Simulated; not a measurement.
# Vibrational modes of NbAs

NbAs in the tetragonal space group I4₁md. The arrows show how the atoms move in three of the vibrations at the zone centre; half a period later all arrows turn round. Modes computed with PBEsol by linear response (a plane-wave cutoff of 420 eV and 20 × 20 × 20 k-points), at the computed lattice constants.

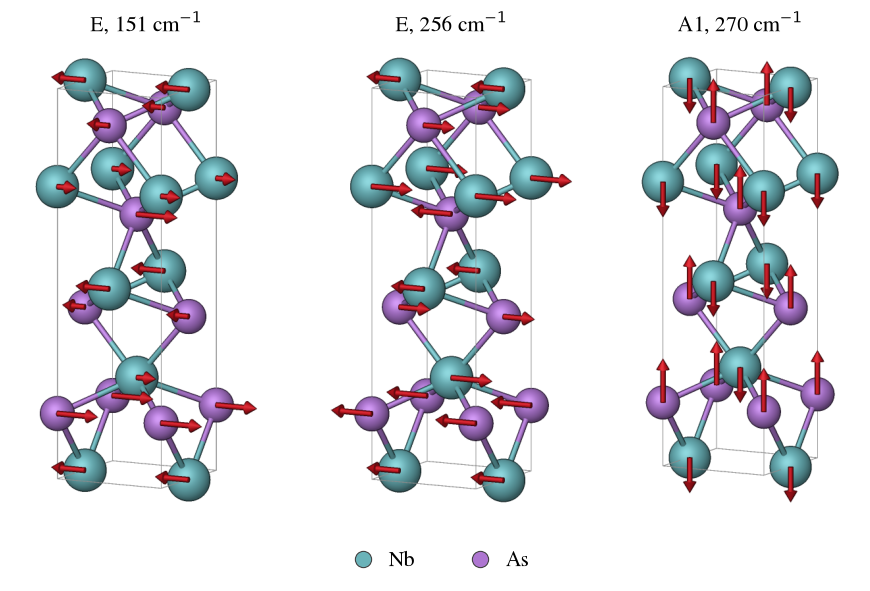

The E mode at 151 cm⁻¹ is twofold, so the motion can also point elsewhere; in it As has 54 % of the kinetic energy. The E mode at 256 cm⁻¹ is twofold, so the motion can also point elsewhere; in it Nb has 56 % of the kinetic energy. The A1 mode at 270 cm⁻¹: As has 55 % of the kinetic energy.

Cost of the run (DFPT phonons, PBEsol, NbAs, 4 atoms, k-mesh 20×20×20, cutoff 420 eV): 43 s of wall time on 1 × NVIDIA GB200 (shared by up to 2 runs) with 16 threads of Arm Neoverse V2, shared host.
